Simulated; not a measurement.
**NbW: energies, forces and stress near the listed structure**

Aim: see how energy, forces, stress and gap of NbW answer to further strains and shifts, swapped elements, distortions that keep the symmetry, other functionals. Nothing is relaxed unless a step says so.

Program: an electronic-structure code. Level of theory: DFT PBEsol, scalar-relativistic, plane waves, PAW. These are calculated values, not measurements.

## 1. Starting point

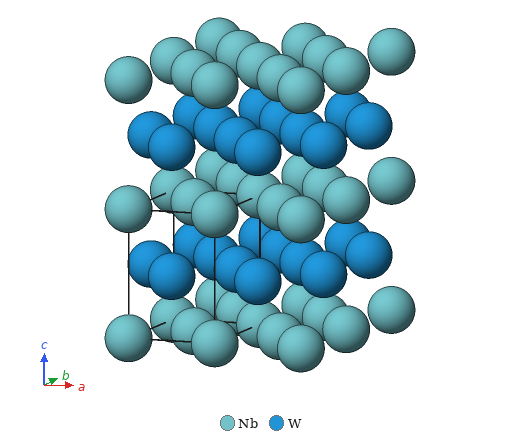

Start, viewed slightly off an axis; niobium teal, tungsten blue. 2×2×2 cells are drawn. Atoms on the faces are drawn again on the opposite ones. The cell drawn here is the conventional one.

Structure file:

```
CELL_PARAMETERS angstrom
1.61743 -2.27363 0.00000
1.61743 2.27363 0.00000
0.00000 0.00000 4.59849
ATOMIC_POSITIONS crystal
Nb 0.00000 0.00000 0.00000
W 0.50000 0.50000 0.50000
```

The structure comes from the Materials Project (structure only).

## 2. A change within a subgroup

What differs from the listed cell: strain xx, yy, zz, yz, xz, xy = +4.8, +5.7, +2.3, +0.0, -0.5, +0.0 %; atoms moved by 0.03 Å root mean square, at most 0.03 Å.

File input.yaml:

```yaml
crystal:
  lattice:
    - [1.6950496797, -2.4041103046, -0.0086694208]
    - [1.6950496797, 2.4041103046, -0.0086694208]
    - [-0.0246479314, 0.0, 4.7028345077]
  atoms:
    - { symbol: Nb, position: [0.0054349435, 0.0054349435, 0.005286167] }
    - { symbol: W, position: [0.4945650565, 0.4945650565, 0.494713833] }
basis:
  ecutwfc: 420
kpoints:
  mp_grid: { grid: [14, 14, 8] }
hamiltonian:
  xc: pbesol
scf:
  occupations: { method: gaussian, width: 0.1 }
output:
  forces: true
  stress: true
  eigenvalues: true
```

The log of the run, cut to the lines that bear on the results:

```text
Warning: RAYON_NUM_THREADS=1 ignored (pool sized by the plan → 1); use --threads N
[...]
Pseudopotentials: kind: paw
Pseudopotential: Nb, paw, valence charge 13, recommended cutoff 420 eV (normal), Nb.paw
Pseudopotential: W, paw, valence charge 14, recommended cutoff 420 eV (normal), W.paw
Functional definition: PBEsol
[...]
Crystal: 2 atoms, lattice volume = 38.328 Å³
Basis set: ecut = 420 eV, 751 PW (Γ), exchange–correlation on 40×40×64 points (8 copies of the dense FFT grid, shifted against one another)
Bands: 18, of which v1, the nominal top of the filled ones, is band 14 counted from 1 (13 counted from 0)
Symmetry: 2 space group operations
Space group: Cm (ITA 8), of the structure as read, at distance tolerance 3.4e-5 Å
k-points: 429 of 1568 (time reversal used)
[...]
SCF iter   1: F=—  HF=-14751.565542 eV  |F-HF|=—  |Δ(HF+E_count)|=         —  Δρ=4.12e-3  dr2=1.49e-2  ethr=1.77e-3  ⟨swp⟩=5.0  Hψ=32959  notcnv=0
[...]
SCF iter   7: F=-14751.564821 eV  HF=-14751.564821 eV  |F-HF|=5.10e-9  |Δ(HF+E_count)|=   1.48e-8  Δρ=7.06e-6  dr2=1.36e-8  ethr=3.70e-10  ⟨swp⟩=5.8  Hψ=31853  notcnv=0
[...]
SCF converged after 7 iterations
Free energy (F): -14751.564821 eV
[...]
E sigma→0 (E₀):  -14751.560732 eV
Entropy (-TS):   -0.008178 eV (-4.089 meV/atom)
Fermi energy:    16.903707 eV
[...]
--- Forces (eV/Å), atoms counted from 1 ---
  atom   1  Nb    -0.19515909     0.00000000    -0.24412704
  atom   2  W      0.19516079     0.00000000     0.24412009
[...]
--- Stress (GPa, compression-positive) ---
      -28.438285       0.000000       0.473320
        0.000000     -27.914000       0.000000
        0.473320       0.000000     -26.877955
  P = ⅓ Tr σ = -27.7434 GPa (-277.434 kbar)
--- Band table (eV; the first three rows and the last of 429) ---
  k-point 0: bands = ["-56.6946", "-37.4445", "-20.8870", "-20.6875", "-20.5700", "-13.5035", "-13.1727", "-13.0302", "9.8161", "12.9993", "14.9884", "16.6786", "16.9472", "17.0695", "18.5273", "19.3396", "19.4280", "19.8986"]
[...]
```

It took 37 s on 1 thread of an Arm CPU, shared host; peak memory 0.56 GiB.

## 3. Another functional, on a distorted cell: r2SCAN

What differs from the listed cell: strain xx, yy, zz, yz, xz, xy = -1.0, -1.5, +0.3, +0.0, +0.0, +0.0 %.

File input.yaml:

```yaml
crystal:
  lattice:
    - [1.6012549575, -2.2397952915, 0.0]
    - [1.6012549575, 2.2397952915, 0.0]
    - [0.0, 0.0, 4.6102668101]
  atoms:
    - { symbol: Nb, position: [0.0, 0.0, 0.0] }
    - { symbol: W, position: [0.5, 0.5, 0.5] }
basis:
  ecutwfc: 500
kpoints:
  mp_grid: { grid: [16, 16, 10] }
hamiltonian:
  xc: r2scan
scf:
  occupations: { method: gaussian, width: 0.1 }
output:
  forces: true
  stress: true
  eigenvalues: true
```

The log of the run, cut to the lines that bear on the results:

```text
Warning: RAYON_NUM_THREADS=1 ignored (pool sized by the plan → 1); use --threads N
[...]
[... 1 set-up line as earlier in the session ...]
Pseudopotential: Nb, paw, valence charge 13, recommended cutoff 500 eV (meta_gga), Nb.paw
Pseudopotential: W, paw, valence charge 14, recommended cutoff 500 eV (meta_gga), W.paw
Functional definition: r2SCAN
[...]
Crystal: 2 atoms, lattice volume = 33.069 Å³
Basis set: ecut = 500 eV, 833 PW (Γ), exchange–correlation on 96×96×144 points (64 copies of the dense FFT grid, shifted against one another)
Bands: 18, of which v1, the nominal top of the filled ones, is band 14 counted from 1 (13 counted from 0)
Symmetry: 8 space group operations
Space group: Cmmm (ITA 65), of the structure as read, at distance tolerance 3.2e-5 Å
k-points: 438 of 2560
[...]
SCF iter   1: F=—  HF=-14961.005465 eV  |F-HF|=—  |Δ(HF+E_count)|=         —  Δρ=1.15e-2  dr2=8.96e-2  dr2_τ=6.40e-2  ethr=1.77e-3  ⟨swp⟩=5.1  Hψ=36447  notcnv=0
[...]
SCF iter   7: F=-14961.010704 eV  HF=-14961.010704 eV  |F-HF|=1.93e-8  |Δ(HF+E_count)|=   3.93e-8  Δρ=6.30e-6  dr2=2.56e-8  dr2_τ=2.89e-9  ethr=3.70e-10  ⟨swp⟩=6.6  Hψ=31458  notcnv=0
[...]
SCF converged after 7 iterations
Free energy (F): -14961.010704 eV
[...]
E sigma→0 (E₀):  -14961.008024 eV
Entropy (-TS):   -0.005359 eV (-2.680 meV/atom)
Fermi energy:    20.154276 eV
[...]
--- Forces (eV/Å), atoms counted from 1 ---
  atom   1  Nb     0.00000000     0.00000000     0.00000000
  atom   2  W      0.00000000     0.00000000     0.00000000
[...]
--- Stress (GPa, compression-positive) ---
        3.144075       0.000000       0.000000
        0.000000       4.570301       0.000000
        0.000000       0.000000       2.015834
  P = ⅓ Tr σ = 3.2434 GPa (32.434 kbar)
--- Band table (eV; the first three rows and the last of 438) ---
  k-point 0: bands = ["-55.0712", "-35.8146", "-18.7957", "-18.3108", "-18.0750", "-11.1595", "-10.5320", "-10.2577", "12.0659", "15.4054", "17.5831", "19.9228", "20.0384", "20.3313", "21.8036", "23.3637", "23.5352", "24.0205"]
[...]
```

Run time: 44 s. Hardware: 1 thread of an Arm CPU, shared host; peak memory 0.61 GiB.

## 4. One element swapped, cell strained: Nb → Zr, first probe

What differs from the listed cell: Zr takes all sites of Nb, and lengths are scaled by 1.020 as a first guess of the size; strain xx, yy, zz, yz, xz, xy = +4.1, +1.2, +4.3, +0.0, +0.0, +0.0 %.

File input.yaml:

```yaml
crystal:
  lattice:
    - [1.7183764726, -2.3477715886, 0.0]
    - [1.7183764726, 2.3477715886, 0.0]
    - [0.0, 0.0, 4.8928623627]
  atoms:
    - { symbol: Zr, position: [0.0, 0.0, 0.0] }
    - { symbol: W, position: [0.5, 0.5, 0.5] }
basis:
  ecutwfc: 420
kpoints:
  mp_grid: { grid: [6, 6, 4] }
hamiltonian:
  xc: pbesol
scf:
  occupations: { method: gaussian, width: 0.1 }
output:
  forces: true
  stress: true
  eigenvalues: true
```

The log of the run, cut to the lines that bear on the results:

```text
Warning: RAYON_NUM_THREADS=1 ignored (pool sized by the plan → 1); use --threads N
[...]
[... 1 set-up line as earlier in the session ...]
Pseudopotential: Zr, paw, valence charge 12, recommended cutoff 420 eV (normal), Zr.paw
[... 2 set-up lines as earlier in the session ...]
[...]
Crystal: 2 atoms, lattice volume = 39.479 Å³
Basis set: ecut = 420 eV, 767 PW (Γ), exchange–correlation on 40×40×72 points (8 copies of the dense FFT grid, shifted against one another)
Bands: 17, of which v1, the nominal top of the filled ones, is band 13 counted from 1 (12 counted from 0)
[... 1 set-up line as earlier in the session ...]
Space group: Cmmm (ITA 65), of the structure as read, at distance tolerance 3.4e-5 Å
k-points: 39 of 144
[...]
SCF iter   1: F=—  HF=-14384.646163 eV  |F-HF|=—  |Δ(HF+E_count)|=         —  Δρ=8.88e-3  dr2=9.19e-2  ethr=1.77e-3  ⟨swp⟩=5.0  Hψ=2759  notcnv=0
[...]
SCF iter   7: F=-14384.636550 eV  HF=-14384.636550 eV  |F-HF|=5.89e-10  |Δ(HF+E_count)|=   1.21e-9  Δρ=1.63e-6  dr2=9.72e-10  ethr=5.59e-11  ⟨swp⟩=1.9  Hψ=2087  notcnv=0
[...]
SCF converged after 7 iterations
Free energy (F): -14384.636550 eV
[...]
E sigma→0 (E₀):  -14384.629574 eV
Entropy (-TS):   -0.013952 eV (-6.976 meV/atom)
Fermi energy:    16.535549 eV
[...]
--- Forces (eV/Å), atoms counted from 1 ---
  atom   1  Zr     0.00000000     0.00000000     0.00000000
  atom   2  W      0.00000000     0.00000000     0.00000000
[...]
--- Stress (GPa, compression-positive) ---
      -16.210870       0.000000      -0.000000
        0.000000     -11.085190      -0.000000
       -0.000000      -0.000000     -16.409812
  P = ⅓ Tr σ = -14.5686 GPa (-145.686 kbar)
--- Band table (eV; the first three rows and the last of 39) ---
  k-point 0: bands = ["-56.9549", "-31.4966", "-21.1715", "-20.9337", "-20.8062", "-9.5269", "-9.0472", "-8.8475", "9.6304", "12.8619", "14.6719", "16.8626", "17.0581", "17.1202", "17.9712", "19.1216", "19.2120"]
[...]
```

Run time: 2.9 s. Hardware: 1 thread of an Arm CPU, shared host; peak memory 0.31 GiB.

## 5. Substitution of an element, cell strained: Nb → Zr

Edit input.yaml of step 4 so:

```diff
@@ -11,3 +11,3 @@
 kpoints:
-  mp_grid: { grid: [6, 6, 4] }
+  mp_grid: { grid: [16, 16, 10] }
 hamiltonian:
```

The log of the run, cut to the lines that bear on the results:

```text
Warning: RAYON_NUM_THREADS=1 ignored (pool sized by the plan → 1); use --threads N
[...]
[... 4 set-up lines as earlier in the session ...]
[...]
Crystal: 2 atoms, lattice volume = 39.479 Å³
Basis set: ecut = 420 eV, 767 PW (Γ), exchange–correlation on 40×40×72 points (8 copies of the dense FFT grid, shifted against one another)
Bands: 17, of which v1, the nominal top of the filled ones, is band 13 counted from 1 (12 counted from 0)
[... 2 set-up lines as earlier in the session ...]
k-points: 438 of 2560
[...]
SCF iter   1: F=—  HF=-14384.650620 eV  |F-HF|=—  |Δ(HF+E_count)|=         —  Δρ=7.71e-3  dr2=7.00e-2  ethr=1.77e-3  ⟨swp⟩=5.0  Hψ=31006  notcnv=0
[...]
the search or the solves at the SCF's close seem to have found levels that the self-consistency loop had missed (the run counts 3). By its estimate they hold under 1e-12 electrons; where the run keeps them, the occupations were computed again with them
[...]
SCF converged after 7 iterations
Free energy (F): -14384.643347 eV
[...]
E sigma→0 (E₀):  -14384.636516 eV
Entropy (-TS):   -0.013661 eV (-6.831 meV/atom)
Fermi energy:    16.559890 eV
[...]
--- Forces (eV/Å), atoms counted from 1 ---
  atom   1  Zr    -0.00000000     0.00000000     0.00000000
  atom   2  W     -0.00000000    -0.00000000     0.00000000
[...]
--- Stress (GPa, compression-positive) ---
      -15.425799       0.000000      -0.000000
        0.000000     -11.805231      -0.000000
       -0.000000      -0.000000     -15.960104
  P = ⅓ Tr σ = -14.3970 GPa (-143.970 kbar)
--- Band table (eV; the first three rows and the last of 438) ---
  k-point 0: bands = ["-56.9737", "-31.4931", "-21.1888", "-20.9583", "-20.8179", "-9.5254", "-9.0441", "-8.8411", "9.6264", "12.8602", "14.6629", "16.8654", "17.0548", "17.1095", "17.9715", "19.1155", "19.1975"]
[...]
```

Run time: 29 s. Hardware: 1 thread of an Arm CPU, shared host; peak memory 0.52 GiB.

(Part 1 of 2 ends here.)
